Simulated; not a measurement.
# LiCl: zone-centre modes as displacements

LiCl in the hexagonal space group P6₃mc; a = 3.800 Å and c = 6.037 Å. The arrows show how the atoms move in two of the vibrations at the zone centre; half a period later all arrows turn round. Modes computed with LDA by linear response (a plane-wave cutoff of 1007 eV and 6 × 6 × 4 k-points).

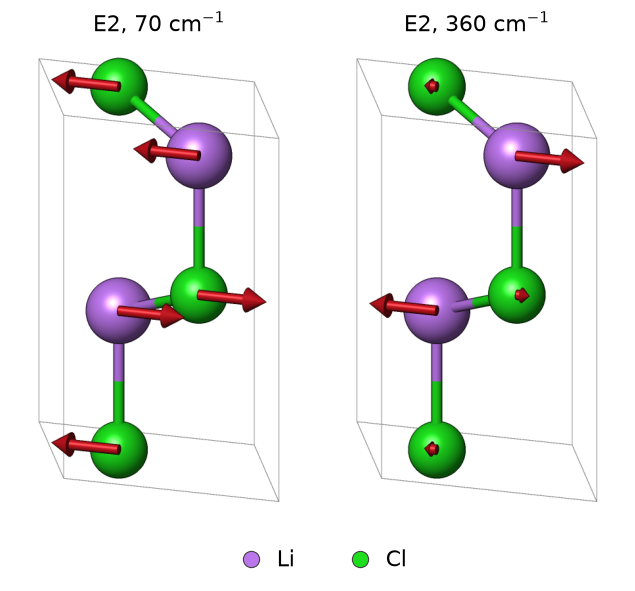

- The E2 mode at 70 cm⁻¹ is twofold, so the motion can also point elsewhere; in it Cl has 84 % of the kinetic energy. It absorbs no infrared light.
- The E2 mode at 360 cm⁻¹ is twofold, so the motion can also point elsewhere; in it Li has 84 % of the kinetic energy. It absorbs no infrared light.

LiCl normally takes another structure (Fm3̄m).

Cost of the run (DFPT phonons, LDA, LiCl, 4 atoms, k-mesh 6×6×4, cutoff 1006.8 eV): 33 s of wall time on 4 threads of Arm Neoverse V2, shared host.
